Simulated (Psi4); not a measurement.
# wB97M-V/cc-pVDZ run of C4H4 (1-buten-3-yne)

Aim: the vertical ionisation energy of C4H4 (1-buten-3-yne) at wB97M-V/cc-pVDZ, from 2 runs. 

Program for the calculation: Psi4 1.11.

**Experimental background.**

From NIST CCCBDB, for the gas: dipole moment 0.22 D.

How close the calculation comes is told below.

## 1. The molecule

C4H4: 8 atoms, total charge 0, spin state singlet. As SMILES, `C#CC=C`. The shape is that of a PBE0-D4/def2-TZVP optimisation.

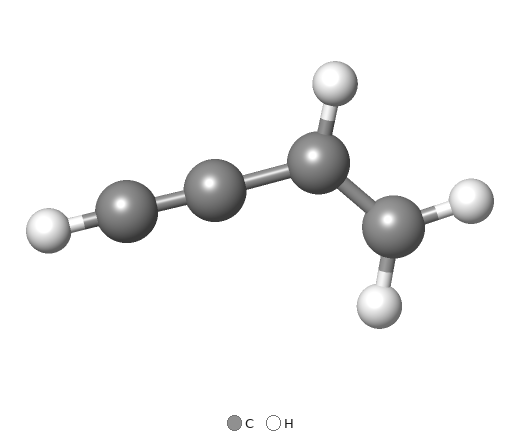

The structure, seen from a chosen angle (carbon grey, hydrogen white).

## 2. The energy at wB97M-V/cc-pVDZ

Input file input.in:

```
memory 1600 mb

molecule mol {
  0 1
  C     -1.091410     1.580200    -0.894340
  C     -0.344360     0.836000    -0.315100
  C      0.557310    -0.009980     0.378930
  C      0.447630    -1.336260     0.433930
  H     -1.757270     2.231190    -1.409380
  H      1.379720     0.485740     0.888310
  H      1.169620    -1.929270     0.981270
  H     -0.361240    -1.857610    -0.063610
  symmetry c1
  no_reorient
  no_com
}

set {
  basis cc-pVDZ
  reference rks
  puream true
  e_convergence 1e-09
  d_convergence 1e-08
  scf_type pk
  dft_radial_points 99
  dft_spherical_points 590
}

energy_value, wavefunction = energy("wb97m-v", return_wfn=True)
```

Command:

```
$ psi4 -i input.in -o input.out -n 1
```

input.out:

```text
Psi4 1.11 release

   => Loading Basis Set <=

    Name: CC-PVDZ
    Role: ORBITAL
    Keyword: BASIS

         ---------------------------------------------------------
                                   SCF
                              RKS Reference
                        1 Threads,   1525 MiB Core
         ---------------------------------------------------------

  ==> Geometry <==

    Molecular point group: c1
    Full point group: C1

    Geometry (in Angstrom), charge = 0, multiplicity = 1:

       Center              X                  Y                   Z               Mass
    ------------   -----------------  -----------------  -----------------  -----------------
         C           -1.091410000000     1.580200000000    -0.894340000000    12.000000000000
         C           -0.344360000000     0.836000000000    -0.315100000000    12.000000000000
         C            0.557310000000    -0.009980000000     0.378930000000    12.000000000000
         C            0.447630000000    -1.336260000000     0.433930000000    12.000000000000
         H           -1.757270000000     2.231190000000    -1.409380000000     1.007825032230
         H            1.379720000000     0.485740000000     0.888310000000     1.007825032230
         H            1.169620000000    -1.929270000000     0.981270000000     1.007825032230
         H           -0.361240000000    -1.857610000000    -0.063610000000     1.007825032230

  Running in c1 symmetry.

  Rotational constants: A =      1.70348  B =      0.15423  C =      0.14143 [cm^-1]
  Rotational constants: A =  51069.13237  B =   4623.74450  C =   4239.87112 [MHz]
  Nuclear repulsion =   90.450175795155275

  Charge       = 0
  Multiplicity = 1
  Electrons    = 28
  Nalpha       = 14
  Nbeta        = 14

  ==> Algorithm <==

  SCF Algorithm Type is PK.
  DIIS enabled.
  MOM disabled.
  Fractional occupation disabled.
  Guess Type is SAD.
  Energy threshold   = 1.00e-09
  Density threshold  = 1.00e-08
  Integral threshold = 1.00e-12

  ==> Primary Basis <==

  Basis Set: CC-PVDZ
    Blend: CC-PVDZ
    Number of shells: 36
    Number of basis functions: 76
    Number of Cartesian functions: 80
    Spherical Harmonics?: true
    Max angular momentum: 2

  ==> DFT Potential <==

   => LibXC <=

    Version 7.1.2

   => Composite Functional: WB97M-V <=

    wB97M-V Hyb-GGA Exchange-Correlation Functional

    Deriv               =              1
    GGA                 =           TRUE
    Meta                =           TRUE

    Exchange Hybrid     =           TRUE
    MP2 Hybrid          =          FALSE

   => Exchange-Correlation Functionals <=

    1.0000   wB97M-V exchange-correlation functional

   => Exact (HF) Exchange <=

    0.8500            HF,LR [omega = 0.3000]
    0.1500               HF

   => LibXC Density Thresholds  <==

    XC_HYB_MGGA_XC_WB97M_V:  1.00E-13

   => VV10 Non-Local Parameters <=

    VV10 B              =     6.0000E+00
    VV10 C              =     1.0000E-02

   => Molecular Quadrature <=

    Radial Scheme          =       TREUTLER
    Pruning Scheme         =           NONE
    Nuclear Scheme         =       TREUTLER

    Blocking Scheme        =         OCTREE
    BS radius alpha        =              1
    Pruning alpha          =              1
    Radial Points          =             99
    Spherical Points       =            590
    Total Points           =         442402
    Total Blocks           =           3165
    Max Points             =            256
    Max Functions          =             76
    Weights Tolerance      =       1.00E-15

  ==> Integral Setup <==

  Using in-core PK algorithm.
   Calculation information:
      Number of atoms:                   8
      Number of AO shells:              36
      Number of primitives:            108
      Number of atomic orbitals:        80
      Number of basis functions:        76

      Integral cutoff                 1.00e-12
      Number of threads:                 1

  Performing in-core PK
  Using 12846603 doubles for integral storage.
  We computed 215533 shell quartets total.
  Whereas there are 222111 unique shell quartets.

  Computing range-separated integrals for PK
  We computed 215533 wK shell quartets total.
  Whereas there are 222111 wK unique shell quartets.

  ==> DiskJK: Disk-Based J/K Matrices <==

    J tasked:                  Yes
    K tasked:                  Yes
    wK tasked:                 Yes
    Omega:               3.000E-01
    Memory [MiB]:              254
    Schwarz Cutoff:          1E-12

  Cached 33.3% of DFT collocation blocks in 0.704 [GiB].

  Minimum eigenvalue in the overlap matrix is 2.8930550675E-04.
  Reciprocal condition number of the overlap matrix is 5.9133931990E-05.
    Using symmetric orthogonalization.

  ==> Pre-Iterations <==

  SCF Guess: Superposition of Atomic Densities via on-the-fly atomic UHF (no occupation information).

   -------------------------
    Irrep   Nso     Nmo
   -------------------------
     A         76      76
   -------------------------
    Total      76      76
   -------------------------

  ==> Iterations <==

                        Total Energy        Delta E     RMS |[F,P]|

   @RKS iter SAD:  -153.73597666634151   -1.53736e+02   0.00000e+00
   @RKS iter   1:  -154.55147747787964   -8.15501e-01   5.63658e-03 DIIS/ADIIS
   @RKS iter   2:  -154.63478678787715   -8.33093e-02   3.08575e-03 DIIS/ADIIS
   @RKS iter   3:  -154.66456282183228   -2.97760e-02   5.28517e-04 DIIS/ADIIS
   @RKS iter   4:  -154.66526799941897   -7.05178e-04   2.56181e-04 DIIS/ADIIS
   @RKS iter   5:  -154.66547531861247   -2.07319e-04   4.47647e-05 DIIS
   @RKS iter   6:  -154.66548189773195   -6.57912e-06   1.43292e-05 DIIS
   @RKS iter   7:  -154.66548282333778   -9.25606e-07   4.30124e-06 DIIS
   @RKS iter   8:  -154.66548294608262   -1.22745e-07   1.47597e-06 DIIS
   @RKS iter   9:  -154.66548296815071   -2.20681e-08   5.57905e-07 DIIS
   @RKS iter  10:  -154.66548297273928   -4.58857e-09   1.61721e-07 DIIS
   @RKS iter  11:  -154.66548297316109   -4.21807e-10   3.03758e-08 DIIS
   @RKS iter  12:  -154.66548297317578   -1.46940e-11   5.63604e-09 DIIS
  Energy and wave function converged.

  ==> Post-Iterations <==

   Electrons on quadrature grid:
      Ntotal   =   27.9999999976 ; deviation = -2.406e-09

    Orbital Energies [Eh]
    ---------------------

    Doubly Occupied:

       1A    -10.385984     2A    -10.370451     3A    -10.363214
       4A    -10.356789     5A     -0.932433     6A     -0.855481
       7A     -0.733717     8A     -0.636024     9A     -0.598026
      10A     -0.552165    11A     -0.479823    12A     -0.443744
      13A     -0.374430    14A     -0.336820

    Virtual:

      15A      0.053363    16A      0.122570    17A      0.161054
      18A      0.178474    19A      0.181975    20A      0.216068
      21A      0.217994    22A      0.353805    23A      0.379363
      24A      0.431047    25A      0.478669    26A      0.549190
      27A      0.550654    28A      0.575823    29A      0.606639
      30A      0.632962    31A      0.659637    32A      0.670018
      33A      0.727686    34A      0.742144    35A      0.745832
      36A      0.772191    37A      0.829389    38A      0.843619
      39A      0.950055    40A      1.007639    41A      1.049107
      42A      1.053838    43A      1.060231    44A      1.126763
      45A      1.150692    46A      1.162859    47A      1.183267
      48A      1.232972    49A      1.338999    50A      1.419559
      51A      1.423817    52A      1.503087    53A      1.512158
      54A      1.536226    55A      1.561144    56A      1.639605
      57A      1.659017    58A      1.691233    59A      1.792790
      60A      1.796413    61A      1.810993    62A      1.873867
      63A      2.025360    64A      2.032914    65A      2.116319
      66A      2.124454    67A      2.196249    68A      2.293344
      69A      2.367055    70A      2.490963    71A      2.529112
      72A      2.652679    73A      2.732591    74A      2.863210
      75A      3.157327    76A      3.304067

    Final Occupation by Irrep:
              A
    DOCC [    14 ]
    NA   [    14 ]
    NB   [    14 ]

  @RKS Final Energy:  -154.66548297317578

   => Energetics <=

    Nuclear Repulsion Energy =             90.4501757951552747
    One-Electron Energy =                -385.3439661367820008
    Two-Electron Energy =                 156.2466343498836068
    DFT Exchange-Correlation Energy =     -16.1302167470691948
    Empirical Dispersion Energy =           0.0000000000000000
    VV10 Nonlocal Energy =                  0.1118897656365631
    Total Energy =                       -154.6654829731757843

Computation Completed

Properties will be evaluated at   0.000000,   0.000000,   0.000000 [a0]

Properties computed using the SCF density matrix

 Multipole Moments:

 ------------------------------------------------------------------------------------
     Multipole            Electronic (a.u.)      Nuclear  (a.u.)        Total (a.u.)
 ------------------------------------------------------------------------------------

 L = 1.  Multiply by 2.5417464519 to convert [e a0] to [Debye]
 Dipole X            :          4.1439595           -4.0707535            0.0732060
 Dipole Y            :        -10.2281770           10.1096757           -0.1185012
 Dipole Z            :          3.8083464           -3.7471190            0.0612273
 Magnitude           :                                                    0.1521527

 ------------------------------------------------------------------------------------

	total time  =        220 seconds =       3.67 minutes

    Psi4 run time: 0:03:39.47
```

Run time: 3.7 min. Hardware: 1 thread of Intel Xeon Platinum 8259CL at 2.50GHz (Skylake/Cascade Lake), shared host; peak memory 1.1 GiB.

(Continued in part 2 of 2.)
